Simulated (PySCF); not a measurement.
# PBE/cc-pVTZ run of CO2 (carbon dioxide)

What is the vertical ionisation energy of CO2 (carbon dioxide) at PBE/cc-pVTZ? The job is set up through a Python script.

The results are computed with PySCF 2.14.0.

1 further run of the same task is left out (set aside as unsound or not needed).

**The experiment to reproduce.**

NIST CCCBDB quotes, for the gas: vertical ionisation energy 13.78 eV.

The results are compared with them further down.

**1. The structure to begin with**

CO2: 3 atoms, total charge 0, spin state singlet. SMILES: `O=C=O`. Geometry: relaxed at PBE0-D4/def2-TZVP.

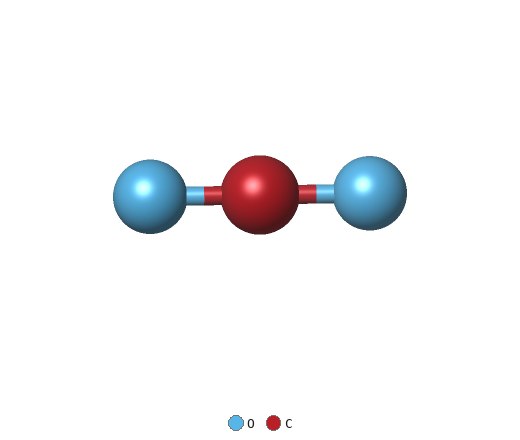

The structure, seen from a chosen angle (oxygen blue, carbon red).

**2. A single-point energy at PBE/cc-pVTZ**

The input, job.py:

```python
from pyscf import gto, dft

mol = gto.M(
    atom=[
    ('O', (0.371620, -1.091900, 0.088230)),
    ('C', (0.000120, 0.000050, 0.000070)),
    ('O', (-0.371750, 1.091850, -0.088290)),
],
    basis='cc-pvtz',
    max_memory=1860,
    verbose=4,
)

myscf = dft.RKS(mol, xc='pbe')
myscf.grids.level = 5
myscf.conv_tol = 1e-10
myscf.kernel()
if not myscf.converged:
    myscf = myscf.newton().run(myscf.mo_coeff, myscf.mo_occ)

e_final = myscf.e_tot
print('Final energy', e_final)
```

Launch:

```
$ OMP_NUM_THREADS=1 python job.py
```

Output:

```text
PySCF version 2.14.0

[INPUT] num. atoms = 3
[INPUT] num. electrons = 22
[INPUT] charge = 0
[INPUT] spin (= nelec alpha-beta = 2S) = 0
[INPUT] symmetry False subgroup None
[INPUT] Mole.unit = angstrom
[INPUT] Symbol           X                Y                Z      unit          X                Y                Z       unit  Magmom
[INPUT]  1 O      0.371620000000  -1.091900000000   0.088230000000 AA    0.702260022411  -2.063391955413   0.166730535970 Bohr   0.0
[INPUT]  2 C      0.000120000000   0.000050000000   0.000070000000 AA    0.000226767135   0.000094486306   0.000132280829 Bohr   0.0
[INPUT]  3 O     -0.371750000000   1.091850000000  -0.088290000000 AA   -0.702505686807   2.063297469106  -0.166843919538 Bohr   0.0

nuclear repulsion = 58.5547118769778
number of shells = 27
number of NR pGTOs = 126
number of NR cGTOs = 90
basis = cc-pvtz
ecp = {}

******** <class 'pyscf.dft.rks.RKS'> ********
method = RKS
initial guess = minao
damping factor = 0
level_shift factor = 0
DIIS = <class 'pyscf.scf.diis.CDIIS'>
diis_start_cycle = 1
diis_space = 8
diis_damp = 0
SCF conv_tol = 1e-10
SCF conv_tol_grad = None
SCF max_cycles = 50
direct_scf = True
direct_scf_tol = 1e-13
XC library pyscf.dft.libxc version 7.0.0
    S. Lehtola, C. Steigemann, M. J.T. Oliveira, and M. A.L. Marques.,  SoftwareX 7, 1–5 (2018)
XC functionals = pbe
    J. P. Perdew, K. Burke, and M. Ernzerhof.,  Phys. Rev. Lett. 77, 3865 (1996)
    J. P. Perdew, K. Burke, and M. Ernzerhof.,  Phys. Rev. Lett. 78, 1396 (1997)
    J. P. Perdew, K. Burke, and M. Ernzerhof.,  Phys. Rev. Lett. 77, 3865 (1996)
    J. P. Perdew, K. Burke, and M. Ernzerhof.,  Phys. Rev. Lett. 78, 1396 (1997)
radial grids:
    Treutler-Ahlrichs [JCP 102, 346 (1995); DOI:10.1063/1.469408] (M4) radial grids

becke partition: Becke, JCP 88, 2547 (1988); DOI:10.1063/1.454033
pruning grids: <function nwchem_prune>
grids dens level: 5
symmetrized grids: False
atomic radii adjust function: <function treutler_atomic_radii_adjust>
small_rho_cutoff = 0
Set gradient conv threshold to 1e-05
Initial guess from minao.
tot grids = 128936
init E= -188.962996416304
  HOMO = -0.408379147975242  LUMO = -0.0291845718927792  gap/eV = 10.31841
cycle= 1 E= -188.318411422112  delta_E= 0.645  |g|= 0.942  |ddm|= 1.69
  HOMO = -0.210945423993826  LUMO = 0.0259250361017429  gap/eV = 6.44557
cycle= 2 E= -187.765703301979  delta_E= 0.553  |g|= 2.01  |ddm|= 1.06
  HOMO = -0.314996525186172  LUMO = 0.0171236528558069  gap/eV = 9.03745
cycle= 3 E= -188.466701760841  delta_E= -0.701  |g|= 0.0973  |ddm|= 0.743
  HOMO = -0.333911104997536  LUMO = -0.007729440401694  gap/eV = 8.87586
cycle= 4 E= -188.468472744708  delta_E= -0.00177  |g|= 0.0352  |ddm|= 0.0805
  HOMO = -0.329029795857308  LUMO = -0.00195636985792773  gap/eV = 8.90012
cycle= 5 E= -188.468721165191  delta_E= -0.000248  |g|= 0.00277  |ddm|= 0.0196
  HOMO = -0.329027841207026  LUMO = -0.00178283040705525  gap/eV = 8.90479
cycle= 6 E= -188.468722341247  delta_E= -1.18e-06  |g|= 0.000543  |ddm|= 0.00108
  HOMO = -0.329035943177266  LUMO = -0.00177843368711209  gap/eV = 8.90513
cycle= 7 E= -188.468722220633  delta_E= 1.21e-07  |g|= 0.000968  |ddm|= 0.000563
  HOMO = -0.329036645993671  LUMO = -0.00177789505729842  gap/eV = 8.90516
cycle= 8 E= -188.468722392918  delta_E= -1.72e-07  |g|= 1.57e-05  |ddm|= 0.000406
  HOMO = -0.329036351963271  LUMO = -0.0017769919619779  gap/eV = 8.90518
cycle= 9 E= -188.46872239296  delta_E= -4.22e-11  |g|= 1.02e-06  |ddm|= 5.68e-06
  HOMO = -0.32903658869398  LUMO = -0.00177707272976675  gap/eV = 8.90519
Extra cycle  E= -188.46872239296  delta_E= 1.14e-13  |g|= 2.32e-06  |ddm|= 1.19e-06
converged SCF energy = -188.46872239296
Final energy -188.46872239295968
```

It took 7.5 s on 1 thread of Arm Neoverse V1, shared host; peak memory 0.42 GiB.

**3. The doublet cation, same level**

The input, job.py:

```python
from pyscf import gto, dft

mol = gto.M(
    atom='''
O    0.371620  -1.091900   0.088230
C    0.000120   0.000050   0.000070
O   -0.371750   1.091850  -0.088290
''',
    max_memory=1860,
    basis='cc-pvtz',
    verbose=3,
    spin=1,
    charge=1,
)

mf = dft.UKS(mol)
mf.xc = 'pbe'
mf.grids.level = 5
mf.conv_tol = 1e-10
mf.kernel()
if not mf.converged:
    mf = mf.newton().run(mf.mo_coeff, mf.mo_occ)

etot = mf.e_tot
print('Final energy', etot)
```

Launch:

```
$ OMP_NUM_THREADS=1 python job.py
```

Output:

```text
WARN: HOMO -0.408379147975243 >= LUMO -0.408379147975241

converged SCF energy = -187.968003656765  <S^2> = 0.76076119  2S+1 = 2.0107324
Final energy -187.9680036567651
```

Run time: 14 s. Hardware: 1 thread of Arm Neoverse V1, shared host; peak memory 0.44 GiB.

**4. Summary of results**

At PBE/cc-pVTZ:

| quantity | value |
| --- | --- |
| singlet CO2: total energy | -188.46872 Eh |
| singlet CO2: dipole moment | 0.00 D |
| singlet CO2: HOMO energy | -8.95 eV |
| singlet CO2: LUMO energy | -0.05 eV |
| singlet CO2: HOMO–LUMO gap | 8.91 eV |
| doublet cation: total energy | -187.96800 Eh |
| doublet cation: HOMO energy (highest over α and β) | -18.73 eV |
| doublet cation: LUMO energy (lowest over α and β) | -18.30 eV |
| doublet cation: ⟨S²⟩ | 0.761 |
| vertical ionisation energy (to the doublet cation) | 13.625 eV |

**Reading.** The vertical ionisation energy comes to 13.63 eV (314 kcal/mol). −ε(HOMO) before ionisation, 8.95 eV, is 4.67 eV below this ionisation energy. The measured vertical value is 13.78 eV (NIST CCCBDB): this level is 0.15 eV (1.1 %) too low.
